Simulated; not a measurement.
# ZnO: what strain does to the gap

Zincite (ZnO) in the hexagonal space group P6₃mc, with a = 3.282 Å and c = 5.278 Å. The plane perpendicular to [001] was stretched or squeezed and the cell left free along [001], as in a thin film on a substrate; bands by Quantum ESPRESSO with PBE. The gap is that between the band edges, searched over the whole zone.

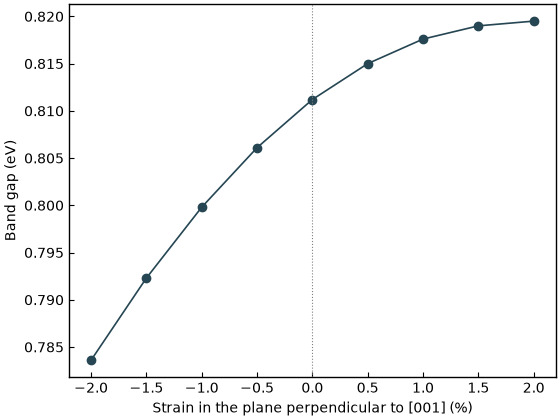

The gap is 0.81 eV without strain. At 0.5 % of compression it narrows by 5 meV, at 0.5 % of stretching it widens by 4 meV. Gaps from PBE tend to fall short of measured ones.

Values given without a source come from calculations.

Wall times in the study that this comes from, which may hold more runs than are used here (Quantum ESPRESSO's pw.x, PBE, ZnO, 4 atoms, cutoff 84 Ry), all on 4 MPI ranks of Arm Neoverse V1, shared host:

| run | k-mesh | dense mesh | runs | wall time |
| --- | --- | --- | --- | --- |
| SCF | 6×6×4 | – | 1 | 12 s |
| cell relaxation | 9×9×4 | – | 1 | 2 min |
| SCF | 9×9×4 | – | 1 | 27 s |
| relaxation of atoms | 9×9×4 | – | 19 | 22 s to 1.7 min each |
| states at fixed density | 18×18×8 | 18×18×8 | 9 | 47 to 54 s each |
| bands at fixed density | – | – | 18 | 20 to 39 s each |

Each time is that of one step. Some steps read the files of earlier runs, which need not all be listed here.

[This study's Quantum ESPRESSO runs used version 7.5.]
